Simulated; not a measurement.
# The substitutional impurity P_F in MgF2 (P4_2/mnm) at charge 0, part 2 of 2

Aim: the structure, spin and electronic states of P_F in MgF2 (P4_2/mnm) with charge 0. The model is a cell of 72 host atoms with 1 F taken out and 1 P put in.

Plane-wave PAW DFT, PBEsol; relaxation and single points of a defect supercell.

So far: Set-up; Relaxation, PBEsol.

### 3. Single point on the relaxed structure

Level of this step: plane-wave PAW DFT, PBEsol; single point of a neutral defect supercell on the structure relaxed with PBEsol; PAW set soft_1.

The relaxed structure is kept and the sampling changed to a 2×2×2 shifted mesh. This run also reports how far each state near the gap is spread.

The sampling is now a 2×2×2 shifted mesh.

q0.point/input.yaml

```yaml
crystal:
  checkpoint: "../q0.relax.run"
  host: checkpoint
basis:
  ecutwfc: 420
  xc_grid: 2
hamiltonian:
  xc: pbesol
  pseudopotentials: { kind: paw, paw: { folder: soft_1 }, xc_functional: pbe }
kpoints:
  mp_grid: { grid: [2, 2, 2], shift: [0.5, 0.5, 0.5] }
scf:
  occupations: { method: fermi_dirac, width: 0.01 }
  max_iter: 60
output:
  forces: true
  eigenvalues: true
  charged_corrections:
    epsilon: [2.03, 2.03, 2.06]
    static_epsilon: [5.73, 5.73, 4.84]
    defect_position: [0.401731, 0.598269, 0.5]
  eigenstates: { localisation: true }
  populations: true
  band_densities: [{ bands: [v1, v1] }, { bands: [c1, c1] }]
  write_density: true
  write_potential: true
  volumetric_format: npy
checkpoint:
  read: "../q0.relax.run"
  write: "../q0.point.run"
  compress: false
  write_wavefunctions: false
  write_every: 100000
```

Started as:

```bash
$ dft run input.yaml --threads 4 --pin off --max-ram 15073MiB --backend cpu --events-out ev --progress --plain --runs-dir out
```

Numbers of over 12 decimals in the logs are rounded to 6 here.

The program printed:

```text
[...]
crystal.checkpoint: the structure is that of <dir>, a `relax` run, at its step 8: its result, under pbesol at a charge of 0 e; 72 atoms read, 0 with a starting moment; crystal.structure_sha256 for this input is
[...]
Crystal: 72 atoms, lattice volume = 791.292 Å³
Basis set: ecut = 420 eV, 15483 PW (Γ), exchange–correlation on 128×128×128 points (8 copies of the dense FFT grid, shifted against one another)
Bands: 359, of which v1, the nominal top of the filled ones, is band 287 counted from 1 (286 counted from 0)
Symmetry: 1 space group operations
[...]
k-points: 4 of 8 (time reversal used)
[...]
Stability of the state it starts from, as read at its close in the unpolarized treatment: not read negative (Ritz values of 1 − χ₀K, real part plus size of imaginary part, from 1.0 to 1.7, by its mixing steps under no symmetry)
[...]
iter 1 solved again at ethr=3.60e-6 eV; its pass at ethr=3.10e-3 eV (dr2=2.07e-2 eV) is discarded
[...]
SCF iter  11: F=-84362.641717 eV  HF=-84362.641717 eV  |F-HF|=1.46e-11  |Δ(HF+E_count)|=   1.64e-8  Δρ=1.84e-7  dr2=2.15e-10  ethr=1.74e-11  ⟨swp⟩=8.0  Hψ=7404  notcnv=0
SCF 1 converged in 11 iterations: F = -84362.641717 eV  dr2 = 2.15e-10
[...]
SCF converged after 11 iterations
Free energy (F): -84362.641717 eV
[...]
Internal energy: -84362.638353 eV  (E = F + TS)
E sigma→0 (E₀):  -84362.640035 eV
Entropy (-TS):   -0.003365 eV (-0.047 meV/atom)
Fermi energy:    6.137447 eV
[...]
--- Forces (eV/Å), atoms counted from 1 ---
  atom   1  Mg    -0.00111719    -0.00161662     0.00060169
  atom   2  Mg    -0.00058654     0.00104700     0.00035252
  [... 6 atoms left out ...]
  atom   9  F      0.00386275     0.00263700    -0.00458602
  [... 5 atoms left out ...]
  atom  15  F      0.00374431    -0.00282342     0.00747878
  [... 9 atoms left out ...]
  atom  25  Mg    -0.00103150     0.00402314    -0.00146632
  [... 2 atoms left out ...]
  atom  28  P     -0.01216178     0.01513173     0.00311445
  [... 6 atoms left out ...]
  atom  35  F      0.00421839     0.00337035     0.00316580
  [... 12 atoms left out ...]
  atom  48  F     -0.00723290     0.00561054    -0.00068932
  [... 13 atoms left out ...]
  atom  62  Mg     0.01458698    -0.01156774    -0.00302984
  [... 2 atoms left out ...]
  atom  65  F      0.00430500    -0.00457481    -0.00868595
  [... 2 atoms left out ...]
  atom  68  Mg     0.01021550    -0.01649980    -0.00122215
  [... 2 atoms left out ...]
  atom  71  F     -0.00052719    -0.00435229     0.00670900
  [... 1 atom left out ...]
  max |Σ_I F_I| component: 2.92e-6 eV/Å
--- Band table (eV) ---
[...]
[... further k-points left out ...]
--- Löwdin populations: 72 sites ---
  site symbol       q [e]
     0     Mg      8.3448
     1     Mg      8.3437
  [... 6 atoms left out ...]
     8      F      7.7641
  [... 5 atoms left out ...]
    14      F      7.7632
  [... 9 atoms left out ...]
    24     Mg      8.4000
  [... 2 atoms left out ...]
    27      P      5.7007
  [... 6 atoms left out ...]
    34      F      7.7664
  [... 12 atoms left out ...]
    47      F      7.7783
  [... 13 atoms left out ...]
    61     Mg      8.3977
  [... 2 atoms left out ...]
    64      F      7.7622
  [... 2 atoms left out ...]
    67     Mg      8.3978
  [... 2 atoms left out ...]
    70      F      7.7633
  [... 1 atom left out ...]
  spilling = 0.004335 (of n_electrons = 574.000000)
--- Band densities, each state counted as filled ---
  window                                       electrons  max residual (eV)  cut levels
  bands: [v1, v1]                               2.000000             1.9e-9           0
  bands: [c1, c1]                               2.000000             1.5e-7           0
```

Wall time 2 min (4 threads of Arm Neoverse V1, shared host); peak memory 4.9 GiB; 8.1 min of CPU time.

Under PBEsol at a 2×2×2 shifted mesh the largest force component on this structure is 0.02 eV/Å.

States next to the filling edge at the first k-point, on the run's own zero (eigenstates.tsv). The participation number counts the atoms that a state is spread over, of 72; bands count from 0.

| spin | band | energy (eV) | occupation | participation | largest share on | share |
| --- | --- | --- | --- | --- | --- | --- |
| both | 281 | 2.061 | 2.00 | 19.4 | F29 | 0.10 |
| both | 282 | 2.087 | 2.00 | 23.5 | F22 | 0.10 |
| both | 283 | 2.110 | 2.00 | 23.4 | F4 | 0.08 |
| both | 284 | 2.280 | 2.00 | 26.4 | F23 | 0.07 |
| both | 285 | 5.590 | 2.00 | 2.8 | P28 | 0.58 |
| both | 286 | 6.096 | 1.97 | 2.4 | P28 | 0.64 |
| both | 287 | 6.177 | 0.04 | 2.0 | P28 | 0.71 |
| both | 288 | 9.987 | 0.00 | 69.4 | F53 | 0.02 |
| both | 289 | 11.161 | 0.00 | 53.8 | F47 | 0.04 |
| both | 290 | 11.201 | 0.00 | 55.6 | F63 | 0.03 |
| both | 291 | 11.323 | 0.00 | 55.6 | F72 | 0.04 |

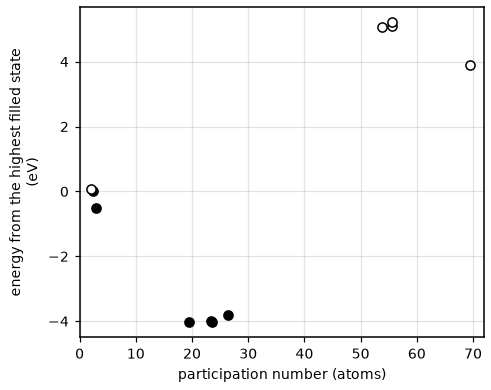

States next to the filling edge at the first k-point: energy against spread. Filled marks are occupied, open marks empty.

Under PBEsol at the first k-point of a 2×2×2 shifted mesh, the highest filled state is spread over 2 of 72 atoms, and the lowest empty one, 0.08 eV above it, is spread over 2 of 72 atoms.

Löwdin populations of the atoms near the centre, and their excess over far atoms of the same element, which can also hold differences between inequivalent host sites (the log counts sites from 0):

| atom | distance from the centre (Å) | electrons | excess |
| --- | --- | --- | --- |
| P28 | 0.14 | 5.701 | - |
| Mg68 | 2.26 | 8.398 | 0.054 |
| Mg62 | 2.27 | 8.398 | 0.053 |
| Mg25 | 2.43 | 8.400 | 0.056 |
| F48 | 2.75 | 7.778 | 0.002 |
| F15 | 2.88 | 7.763 | -0.013 |
| F65 | 2.89 | 7.762 | -0.014 |
| F71 | 2.90 | 7.763 | -0.013 |

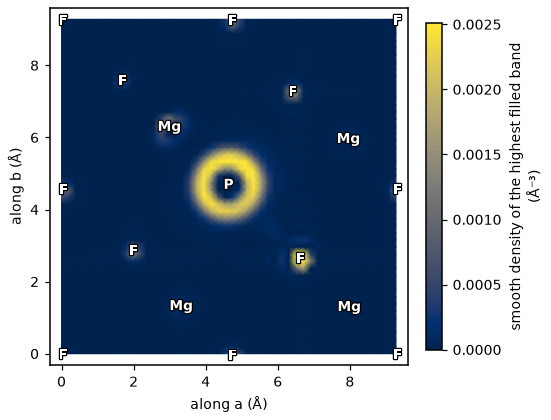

Smooth density of the highest filled band in the ab plane at fractional z = 0.500, through the centre, with atoms of Mg and F and P within 0.45 Å of it.

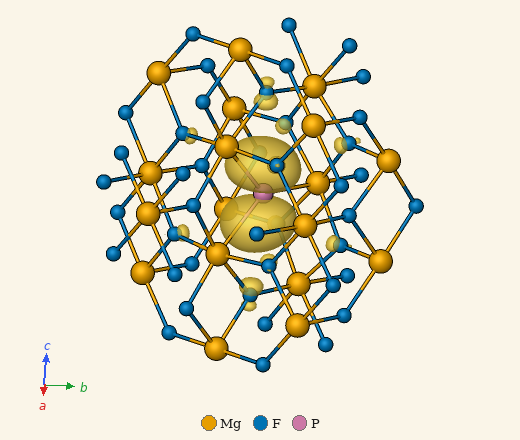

Surface of smooth density of the highest filled band = 0.049 Å⁻³, which holds about 70 % of the integral of its size. Atoms within 5.5 Å of the centre are drawn.

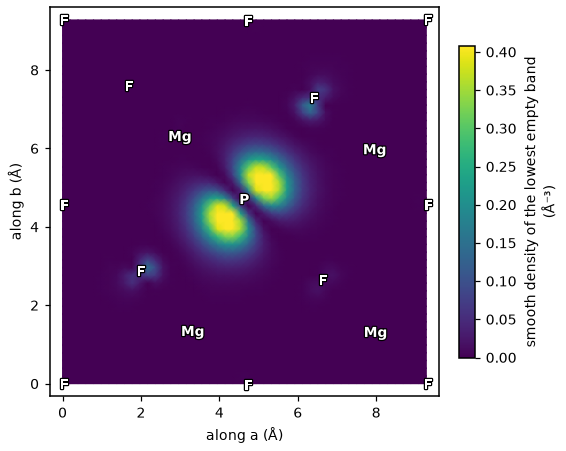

Smooth density of the lowest empty band in the ab plane at fractional z = 0.500, through the centre, with atoms of Mg and F and P within 0.45 Å of it.

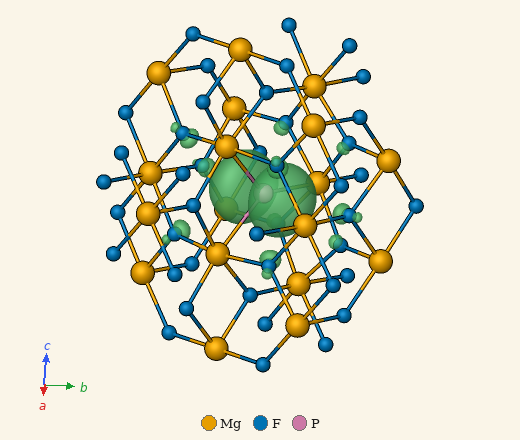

Surface of smooth density of the lowest empty band = 0.048 Å⁻³, which holds about 70 % of the integral of its size. Atoms within 5.5 Å of the centre are drawn.

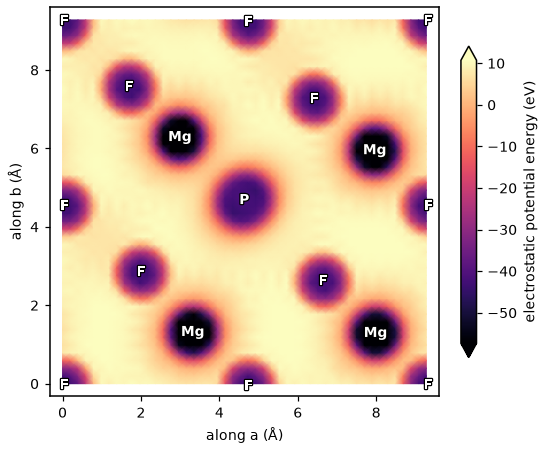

Electrostatic potential energy in the ab plane at fractional z = 0.500, through the centre, with atoms of Mg and F and P within 0.45 Å of it. With pseudopotentials it is smooth inside the atoms' cores, unlike the true potential.

From the caveats of place-levels on the PBEsol run of this state at a 2×2×2 shifted mesh, each cut to its opening words:

- charge 0: its displacements don't fall off away from the defect: farther atoms stand 0.062 Å off the host's places

### 4. Results

| Property | Result |
| --- | --- |
| charge | 0 |
| total moment | none, the run has no spin polarisation |
| energy over the lowest state of this charge, uncorrected | 0.54 eV |
| energy gained in the first finished relaxation of this state as set up | 4.48 eV, from the randomly displaced start |
| largest displacement from the ideal sites | 0.44 Å |
| neighbours of P28 | Mg 2.29, Mg 2.36, Mg 2.36, F 2.88, F 2.93, F 2.94, F 2.94, F 2.94, F 2.94, F 2.96, F 2.97, F 2.98 Å |
| move of P28 off its site | 0.14 Å |
| highest filled state at the first k-point | spread over 2 of 72 atoms |
| lowest empty state at the first k-point | 0.08 eV above it, spread over 2 of 72 atoms |

In words: At charge 0 the cell relaxes by 4.48 eV from its start (a figure that depends in part on that start) in its first finished relaxation; after the last one (PBEsol) atoms stand up to 0.44 Å from the ideal sites; at the first k-point the highest filled state is spread over 2 of 72 atoms and the lowest empty one lies 0.08 eV above it. place-levels (PBEsol) holds charge 0 at 2 μB (lowest) and 0 μB (0.54 eV over the lowest), and puts (+1/0) at 3.32 eV and (0/−1) at 4.95 eV above the valence top, with a gap of 6.89 eV. Another run of this charge, with another spin or start, lies 0.54 eV lower under PBEsol at a 2×2×2 shifted mesh, so this is not the ground state. The energy fell by 4.481 eV from the randomly displaced start; against the sites as typed, Mg25 ends farthest off, by 0.44 Å, once the mean shift is taken out. Limits: PBEsol makes the gap too small and tends to spread out bound carriers.

[Logs are printed without paths, hosts, clocks, repeated set-up lines and the standing remarks that a program may print on its own settings, such as how far it seeks lower states.]

[Hosts, paths, dates, database ids (printed as entryN), source tags and the programs' standing remarks are cut or masked in the printed files.]

[A defect's name tells the site on which it was built; relaxed atoms can leave that site.]

[For some hosts the program warned that the k-mesh of the response run may be too coarse for force constants and the static dielectric constant; such warnings are not shown here.]
